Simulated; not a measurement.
SnI2 (model structure): Im polarisability per area against photon energy.

Method: DFT, PBE, plane-wave PAW, default files, scalar-relativistic, independent-particle optical response without local fields. Settings: response mesh 12×12×1, line width 0.2 eV, cutoff 420 eV, fixed occupations, geometry relaxed. Values taken over the cell's volume include its vacuum. Excitons and phonon-assisted transitions are missing, and so are local fields; PBE gaps are as a rule too small, which pulls the onset down and the polarisability up.

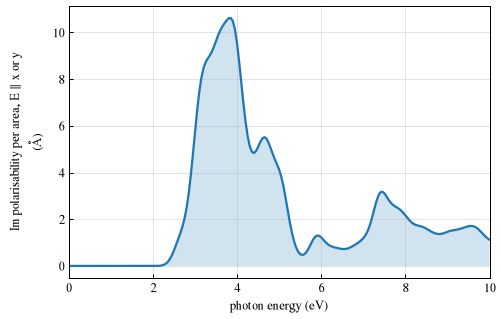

Im polarisability per area, E ∥ x or y against photon energy.

Question: What does this show?

Light drives vertical transitions, so the absorption sets in only above the least direct gap, 2.44 eV, apart from the broadening. The most distinct maxima of the Im polarisability per area, E ∥ x or y lie at 3.85 and 7.45 eV, the highest at 3.85 eV. It passes 3 % of its top at 2.45 eV.

Measured cost: 20 s on 4 threads of Intel Xeon Platinum 8488C (Sapphire Rapids), shared host (SCF and optical response, PBE, SnI2, 3 atoms, k-mesh 7×7×1, cutoff 420 eV, dense mesh 12×12×1).

[Hosts, paths, dates, database ids (printed as entryN), source tags and the programs' standing remarks are cut or masked in the printed files.]
